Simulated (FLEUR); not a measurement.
## NiPt: parallel and opposed starts

Aim: find out whether NiPt carries moments, and which collinear order costs least.

Main program and level: FLEUR MaX-R8.1; PBE; all-electron FLAPW, Dirac cores, scalar-relativistic bands.

**1. The structure**

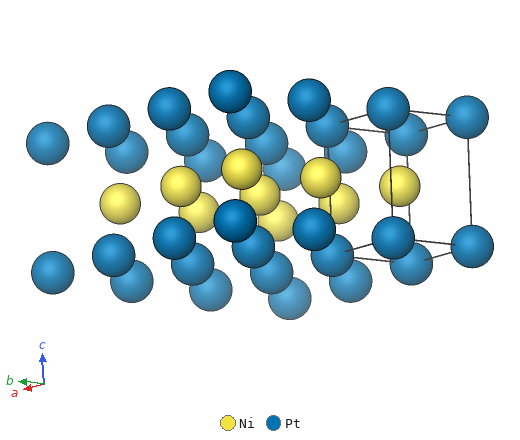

The cell as given, from a free direction (nickel yellow, platinum blue). 3×3×1 cells are drawn. Some periodic images of atoms are drawn too.

As a file:

```xyz
2
Lattice="2.7099 0.0000 0.0000 0.0000 2.7099 0.0000 0.0000 0.0000 3.5783" Properties=species:S:1:pos:R:3 pbc="T T T"
Ni    1.3550    1.3550    1.7892
Pt    0.0000    0.0000    0.0000
```

The cell comes from a database of computed structures and need not be the stable phase.

**2. Start 1: ferro +**

The parallel start is the test of whether parallel moments hold.

inpgen writes inp.xml from crystal.txt; cutoffs, mixing, functional, smearing and local orbitals are then set in the file. The k list default-1 (kpts.xml, not shown) is a Γ-centred 10×10×10 mesh; where the ranks do not divide the number of points, some are split in two of half the weight.

The input, inp.xml:

```
<?xml version="1.0" encoding="UTF-8" standalone="no"?>
<fleurInput fleurInputVersion="0.39">
   <comment>
      NiPt
   </comment>
   <calculationSetup>
      <cutoffs Kmax="3.6" Gmax="10.8" GmaxXC="10.8" numbands="0"/>
      <scfLoop itmax="90" minDistance="0.00002" maxIterBroyd="15" imix="Anderson" alpha="0.05" precondParam="0.0" spinf="2.0" sdNocoIR="T"/>
      <coreElectrons ctail="T" frcor="F" kcrel="0" coretail_lmax="0"/>
      <xcFunctional name="pbe" relativisticCorrections="F"/>
      <magnetism jspins="2"/>
      <soc l_soc="F" theta="0.0" phi="0.0" spav="F"/>
      <expertModes spex="0" secvar="F"/>
      <geometryOptimization l_f="F" forcealpha="1.0" forcemix="BFGS" epsdisp="0.00001" epsforce="0.00001"/>
      <ldaU l_linMix="F" mixParam="0.05" spinf="1.0"/>
   </calculationSetup>
   <cell>
      <bzIntegration valenceElectrons="34.0" mode="hist" fermiSmearingEnergy="0.00110248">
         <kPointListSelection listName="default-1"/>
         <xi:include xmlns:xi="http://www.w3.org/2001/XInclude" href="kpts.xml"> </xi:include>
      </bzIntegration>
      <xi:include xmlns:xi="http://www.w3.org/2001/XInclude" href="sym.xml"> </xi:include>
      <bulkLattice scale="1.0">
         <bravaisMatrix>
            <row-1>    5.1210440250039140     0.0000000000000000     0.0000000000000000</row-1>
            <row-2>    0.0000000000000000     5.1210440250039140     0.0000000000000000</row-2>
            <row-3>    0.0000000000000000     0.0000000000000000     6.7620447861786719</row-3>
         </bravaisMatrix>
      </bulkLattice>
   </cell>
   <atomSpecies>
      <species name="Nickel (Ni1.000" element="Ni" atomicNumber="28">
         <mtSphere radius="2.42" gridPoints="801" logIncrement="0.015"/>
         <atomicCutoffs lmax="10" lnonsphr="8"/>
         <electronConfig flipSpins="F">
            <coreConfig>(1s1/2) (2s1/2) (2p1/2) (2p3/2)</coreConfig>
            <valenceConfig>(3s1/2) (3p1/2) (3p3/2) (4s1/2) (3d3/2) (3d5/2)</valenceConfig>
            <stateOccupation state="(3d3/2)" spinUp="1.6" spinDown="1.6"/>
            <stateOccupation state="(3d5/2)" spinUp="2.9" spinDown="1.9"/>
         </electronConfig>
         <energyParameters s="4" p="4" d="3" f="4"/>
         <lo type="SCLO" l="0" n="3" eDeriv="0"/>
         <lo type="SCLO" l="1" n="3" eDeriv="0"/>
      </species>
      <species name="Platinum (Pt)" element="Pt" atomicNumber="78">
         <mtSphere radius="2.42" gridPoints="801" logIncrement="0.017"/>
         <atomicCutoffs lmax="10" lnonsphr="8"/>
         <electronConfig flipSpins="F">
            <coreConfig>(1s1/2) (2s1/2) (2p1/2) (2p3/2) (3s1/2) (3p1/2) (3p3/2) (4s1/2) (3d3/2) (3d5/2) (4p1/2) (4p3/2) (5s1/2) (4d3/2) (4d5/2) (4f5/2) (4f7/2)</coreConfig>
            <valenceConfig>(5p1/2) (5p3/2) (6s1/2) (5d3/2) (5d5/2)</valenceConfig>
            <stateOccupation state="(6s1/2)" spinUp="0.500000" spinDown="0.500000"/>
            <stateOccupation state="(5d3/2)" spinUp="1.800000" spinDown="1.800000"/>
            <stateOccupation state="(5d5/2)" spinUp="2.700000" spinDown="2.700000"/>
         </electronConfig>
         <energyParameters s="6" p="6" d="5" f="5"/>
         <lo type="SCLO" l="1" n="5" eDeriv="0"/>
      </species>
   </atomSpecies>
   <atomGroups>
      <atomGroup species="Nickel (Ni1.000">
         <relPos label="                   1">1.000/2.000 1.000/2.000 1.000/2.000</relPos>
         <force calculate="T" relaxXYZ="TTT"/>
      </atomGroup>
      <atomGroup species="Platinum (Pt)">
         <relPos label="                   2">.0000000000 .0000000000 .0000000000</relPos>
         <force calculate="T" relaxXYZ="TTT"/>
      </atomGroup>
   </atomGroups>
   <output dos="F" band="F" slice="F">
      <bandDOS minEnergy="-.5*Htr" maxEnergy="0.5*Htr" sigma="0.015" storeEVData="T"/>
      <plotting iplot="0" polar="F">
         <plot TwoD="T" vec1="  1.0  0.0  0.0" vec2="  0.0  1.0  0.0" vec3="  0.0  0.0  1.0" zero="  0.0  0.0  0.0" file="plot"/>
      </plotting>
      <moessbauerParams electricFieldGradient="F" isomerShift="F" coreHyperfine="F" valenceHyperfine="F"/>
   </output>
</fleurInput>
```

The input, crystal.txt:

```
NiPt
&input film=F cartesian=F /
2.70993979410  0.00000000000  0.00000000000
0.00000000000  2.70993979410  0.00000000000
0.00000000000  0.00000000000  3.57832000000
1.8897261246
1.0 1.0 1.0

2
28 0.50000000000  0.50000000000  0.50000000000 : 1.000
78 0.00000000000  0.00000000000  0.00000000000

&kpt div1=10 div2=10 div3=10 gamma=T /
```

The run is started by

```bash
$ OMP_NUM_THREADS=1 inpgen -f crystal.txt > inpgen.log  # inp.xml is then edited as shown
$ OMP_NUM_THREADS=1 mpirun -n 4 fleur_MPI > fleur.log
```

What it wrote:

```text
Welcome to FLEUR        (www.flapw.de)
      MaX-Release 8.1          (www.max-centre.eu)

 ========== k-point set info ==========
 Selected k-point list: default-1
 k-point list type: mesh
 0 x 0 x 0
 Number of k points: 128

 ------------Calculation Setup---------------------------
 Number of MPI-tasks      :            4
 Number of PE/node        :            4
 Number of OMP-threads    :            1
 k-points in parallel     :            4
 pe's per k-point         :            1
 No of k-point loops      :           32
 Eigenvalue solver        :       lapack
 Number of basis functions:          160
 Approximate size of matrices (H+S) per k-point:         0.000 GB
 --------------------------------------------------------
 Iteration:     1   Distance:      43.17733176 me/bohr^3
 Iteration:     2   Distance:      25.36468258 me/bohr^3
 Iteration:     3   Distance:      16.01411841 me/bohr^3
 Iteration:     4   Distance:      15.98393957 me/bohr^3
 Iteration:     5   Distance:      11.51178001 me/bohr^3
 Iteration:     6   Distance:       6.49738248 me/bohr^3
 Iteration:     7   Distance:       3.35261433 me/bohr^3
 Iteration:     8   Distance:       2.17426665 me/bohr^3
 Iteration:     9   Distance:       0.73106097 me/bohr^3
 Iteration:    10   Distance:       0.74293421 me/bohr^3
 Iteration:    11   Distance:       0.68502416 me/bohr^3
 Iteration:    12   Distance:       0.52513626 me/bohr^3
 Iteration:    13   Distance:       0.25797983 me/bohr^3
 Iteration:    14   Distance:       0.19784660 me/bohr^3
 Iteration:    15   Distance:       0.07855506 me/bohr^3
 Iteration:    16   Distance:       0.06526856 me/bohr^3
 Iteration:    17   Distance:       0.05117762 me/bohr^3
 Iteration:    18   Distance:       0.01713931 me/bohr^3
 Iteration:    19   Distance:       0.00668282 me/bohr^3
 Iteration:    20   Distance:       0.00524783 me/bohr^3
 Iteration:    21   Distance:       0.00238285 me/bohr^3
 Iteration:    22   Distance:       0.00086362 me/bohr^3
 Iteration:    23   Distance:       0.00066140 me/bohr^3
 Iteration:    24   Distance:       0.00053213 me/bohr^3
 Iteration:    25   Distance:       0.00011550 me/bohr^3
 Iteration:    26   Distance:       0.00011004 me/bohr^3
 Iteration:    27   Distance:       0.00004623 me/bohr^3
 Iteration:    28   Distance:       0.00001197 me/bohr^3

 ********************************************************************
 Run finished successfully
 Stop message:
   all done
 ********************************************************************

--- out.xml (last complete iteration) ---
<iteration numberForCurrentRun="   28" overallNumber="   28">
         [... left out ...]
         <bandgap value="0.0002447471" units="eV"/>
         <sumValenceSingleParticleEnergies value="-20.9552516361" units="Htr"/>
         <FermiEnergy value="0.4232304522" units="Htr"/>
         <valenceDensity>
            <mtCharges spin="1">
               <mtCharge atomType="1" total="9.0976737" s="1.2328848" p="3.2424788" d="4.5885830" f="0.0246670"/>
               <mtCharge atomType="2" total="7.3417597" s="0.2427092" p="3.1570045" d="3.9125028" f="0.0230726"/>
            </mtCharges>
            <mtCharges spin="2">
               <mtCharge atomType="1" total="8.3110443" s="1.2336905" p="3.2519667" d="3.7923202" f="0.0244972"/>
               <mtCharge atomType="2" total="6.9483900" s="0.2444044" p="3.1681831" d="3.5062000" f="0.0233965"/>
            </mtCharges>
            <spinDependentCharge spin="1" total="17.5737931" interstitial="1.1343596" mtSpheres="16.4394334"/>
            <spinDependentCharge spin="2" total="16.4262069" interstitial="1.1667726" mtSpheres="15.2594343"/>
            <totalCharge value="34.0000000000"/>
         </valenceDensity>
         [... left out ...]
         <allElectronCharges>
            <spinDependentCharge spin="1" total="53.5737931" interstitial="1.1351126" mtSpheres="52.4386805"/>
            <spinDependentCharge spin="2" total="52.4262069" interstitial="1.1675251" mtSpheres="51.2586818"/>
            <totalCharge value="105.9999999832"/>
         </allElectronCharges>
         <magneticMomentsInMTSpheres units="muBohr">
            <globalMagMoment atomType="1" vec="0.00000   0.00000   0.78663"/>
            <localMagMoment atomType="1" vec="0.00000   0.00000   0.78663"/>
            <globalMagMoment atomType="2" vec="0.00000   0.00000   0.39337"/>
            <localMagMoment atomType="2" vec="0.00000   0.00000   0.39337"/>
         </magneticMomentsInMTSpheres>
         <moessbauerParams unitsHFF="kG" unitsIS="e/bohr^3" unitsEFG="Htr/bohr^2">
         </moessbauerParams>
         <totalEnergy value="   -19967.5659701247" units="Htr">
            <sumOfEigenvalues value="   -12197.0456617899">
               <coreElectrons value="-12176.0904101537"/>
               <valenceElectrons value="-20.9552516361"/>
            </sumOfEigenvalues>
            <densityCoulombPotentialIntegral value="-34302.6824568110"/>
            <densityEffectivePotentialIntegral value="-34852.9459628585"/>
            <chargeDenXCDenIntegral value="-420.9375047745"/>
            <FockExchangeEnergyValence value="0.0000000000"/>
            <FockExchangeEnergyCore value="0.0000000000"/>
            <atomTypeDependentContributions atomType="1">
               <electronNucleiInteractionDifferentMTs value="1826.7570027334"/>
               <MadelungTerm value="-9.5844230686"/>
            </atomTypeDependentContributions>
            <atomTypeDependentContributions atomType="2">
               <electronNucleiInteractionDifferentMTs value="23172.3440612116"/>
               <MadelungTerm value="-42.5020509998"/>
            </atomTypeDependentContributions>
            <tkbTimesEntropy value="0.0003235506"/>
            <freeEnergy value="-19967.5662936753"/>
            <extrapolationTo0K value="-19967.5661319000"/>
         </totalEnergy>
         <densityConvergence units="me/bohr^3">
            <chargeDensity spin="1" distance="0.0000073293"/>
            <chargeDensity spin="2" distance="0.0000074332"/>
            <overallChargeDensity distance="0.0000086430"/>
            <spinDensity distance="0.0000119683"/>
         </densityConvergence>
      </iteration>
```

It took 28 s on 4 MPI ranks of AMD EPYC 9R45, shared host; peak memory 0.28 GiB; 1.9 min of CPU time.

Spin moment in the muffin-tin sphere by atom:

| atom | spin moment in the muffin-tin sphere (μB) |
| --- | --- |
| Ni1 | 0.787 |
| Pt2 | 0.393 |

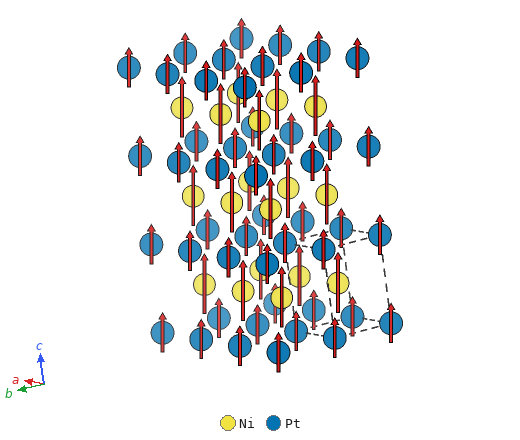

Spin moment in the muffin-tin sphere as arrows, the longest 0.787 μB. Up and down stand for the sign. Arrows give size and sign along the axis of quantisation, drawn up and down the page. 3×2×3 cells are drawn. Some periodic images of atoms are drawn too.

This step gave:

```yaml
free_energy: -543345.1588 eV
program_s_band_gap_on_this_mesh_in_a_metal_only_a_level_spacing: 2.45e-4 eV
magnetization: 1.148 μB
final_state: ferromagnetic
```

After 28 cycles the largest moment stands at 0.787 μB.

**3. Run 2 (antiferro q=(1/2,1/2,1/2) +-)**

Another pattern of signs weighs the neighbour shells otherwise.

This order needs a doubled cell of 4 atoms. The mesh is halved along the doubled vector, so that both cells sample the same points. The k list default-1 (kpts.xml, not shown) is a Γ-centred 5×10×10 mesh.

Changes to inp.xml since step 2:

```diff
@@ -17,3 +17,3 @@
    <cell>
-      <bzIntegration valenceElectrons="34.0" mode="hist" fermiSmearingEnergy="0.00110248">
+      <bzIntegration valenceElectrons="68.0" mode="hist" fermiSmearingEnergy="0.00110248">
          <kPointListSelection listName="default-1"/>
@@ -24,5 +24,5 @@
          <bravaisMatrix>
-            <row-1>    5.1210440250039140     0.0000000000000000     0.0000000000000000</row-1>
-            <row-2>    0.0000000000000000     5.1210440250039140     0.0000000000000000</row-2>
-            <row-3>    0.0000000000000000     0.0000000000000000     6.7620447861786719</row-3>
+            <row-1>   10.2420880500078280     0.0000000000000000     0.0000000000000000</row-1>
+            <row-2>    5.1210440250039140     5.1210440250039140     0.0000000000000000</row-2>
+            <row-3>    5.1210440250039140     0.0000000000000000     6.7620447861786719</row-3>
          </bravaisMatrix>
@@ -39,2 +39,15 @@
             <stateOccupation state="(3d5/2)" spinUp="2.9" spinDown="1.9"/>
+         </electronConfig>
+         <energyParameters s="4" p="4" d="3" f="4"/>
+         <lo type="SCLO" l="0" n="3" eDeriv="0"/>
+         <lo type="SCLO" l="1" n="3" eDeriv="0"/>
+      </species>
+      <species name="Nickel (Ni-1.000" element="Ni" atomicNumber="28">
+         <mtSphere radius="2.42" gridPoints="801" logIncrement="0.015"/>
+         <atomicCutoffs lmax="10" lnonsphr="8"/>
+         <electronConfig flipSpins="F">
+            <coreConfig>(1s1/2) (2s1/2) (2p1/2) (2p3/2)</coreConfig>
+            <valenceConfig>(3s1/2) (3p1/2) (3p3/2) (4s1/2) (3d3/2) (3d5/2)</valenceConfig>
+            <stateOccupation state="(3d3/2)" spinUp="1.6" spinDown="1.6"/>
+            <stateOccupation state="(3d5/2)" spinUp="1.9" spinDown="2.9"/>
          </electronConfig>
@@ -63,4 +76,9 @@
       </atomGroup>
+      <atomGroup species="Nickel (Ni-1.000">
+         <relPos label="                   2">.0000000000 1.000/2.000 1.000/2.000</relPos>
+         <force calculate="T" relaxXYZ="TTT"/>
+      </atomGroup>
       <atomGroup species="Platinum (Pt)">
-         <relPos label="                   2">.0000000000 .0000000000 .0000000000</relPos>
+         <relPos label="                   3">-1.000/4.000 .0000000000 .0000000000</relPos>
+         <relPos label="                   4">1.000/4.000 .0000000000 .0000000000</relPos>
          <force calculate="T" relaxXYZ="TTT"/>
```

The input, crystal.txt:

```
NiPt
&input film=F cartesian=F /
5.41987958820  0.00000000000  0.00000000000
2.70993979410  2.70993979410  0.00000000000
2.70993979410  0.00000000000  3.57832000000
1.8897261246
1.0 1.0 1.0

4
28 0.75000000000  0.50000000000  0.50000000000 : 1.000
28 0.25000000000  0.50000000000  0.50000000000 : -1.000
78 0.00000000000  0.00000000000  0.00000000000
78 0.50000000000  0.00000000000  0.00000000000

&kpt div1=5 div2=10 div3=10 gamma=T /
```

What it wrote:

```text
[banner, memory and clock lines left out]
Welcome to FLEUR        (www.flapw.de)
      MaX-Release 8.1          (www.max-centre.eu)

 ========== k-point set info ==========
 Selected k-point list: default-1
 k-point list type: mesh
 5 x 10 x 10
 Number of k points: 108

 [... set-up left out ...]
 Iteration:     1   Distance:      43.23183293 me/bohr^3
 Iteration:     2   Distance:      25.59246907 me/bohr^3
 Iteration:     3   Distance:      16.71283845 me/bohr^3
 Iteration:     4   Distance:      25.24856624 me/bohr^3
 Iteration:     5   Distance:      14.00221484 me/bohr^3
 Iteration:     6   Distance:      14.55496552 me/bohr^3
 Iteration:     7   Distance:       2.85276707 me/bohr^3
 Iteration:     8   Distance:       2.82477436 me/bohr^3
[... lines left out ...]
[... 70 iterations left out ...]
[... lines left out ...]
 Iteration:    85   Distance:       0.00280147 me/bohr^3
 Iteration:    86   Distance:       0.00282350 me/bohr^3
 Iteration:    87   Distance:       0.00282775 me/bohr^3
 Iteration:    88   Distance:       0.00284849 me/bohr^3
 Iteration:    89   Distance:       0.00281688 me/bohr^3
 Iteration:    90   Distance:       0.00250882 me/bohr^3

 ********************************************************************
 Run finished successfully
 Stop message:
   all done
 ********************************************************************

--- out.xml (last complete iteration) ---
<iteration numberForCurrentRun="   90" overallNumber="   90">
         [... left out ...]
         <bandgap value="0.0000007155" units="eV"/>
         <sumValenceSingleParticleEnergies value="-41.8291710230" units="Htr"/>
         <FermiEnergy value="0.4224472358" units="Htr"/>
         [... left out ...]
         <magneticMomentsInMTSpheres units="muBohr">
            <globalMagMoment atomType="1" vec="0.00000   0.00000   0.10035"/>
            <globalMagMoment atomType="2" vec="0.00000   0.00000  -0.10268"/>
            <globalMagMoment atomType="3" vec="0.00000   0.00000  -0.00063"/>
         </magneticMomentsInMTSpheres>
         [... left out ...]
         <totalEnergy value="   -39935.1293364467" units="Htr">
            <sumOfEigenvalues value="   -24394.3890124675">
               <coreElectrons value="-24352.5598414444"/>
               <valenceElectrons value="-41.8291710230"/>
            </sumOfEigenvalues>
         [... left out ...]
            <freeEnergy value="-39935.1301464041"/>
            <extrapolationTo0K value="-39935.1297414254"/>
         </totalEnergy>
         <densityConvergence units="me/bohr^3">
            <chargeDensity spin="1" distance="0.0012664502"/>
            <chargeDensity spin="2" distance="0.0013725449"/>
            <overallChargeDensity distance="0.0008254643"/>
            <spinDensity distance="0.0025088164"/>
         </densityConvergence>
      </iteration>
```

Run time: 4.4 min. Hardware: 4 MPI ranks; peak memory 0.42 GiB.

The run stopped without converging, so none of its numbers is a property of the system.

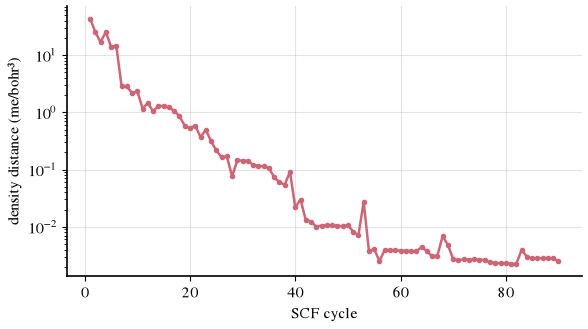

Distance of input and output densities by cycle.

After 90 cycles the density distance stands at 0.0025 me/bohr³, above the threshold of 2e-05.

[end of part 1 of 3]

[Logs and program files are shortened in this print: banners, set-up blocks, solver, clock and traceback lines can be left out without a mark of their own.]

[Logs are printed without paths, hosts, clocks, repeated set-up lines and the standing remarks that a program may print on its own settings, such as how far it seeks lower states.]

[Hosts, paths, dates, database ids (printed as entryN), source tags and the programs' standing remarks are cut or masked in the printed files.]

[Where a cell is said to come from a database of computed structures, the database is the Materials Project.]
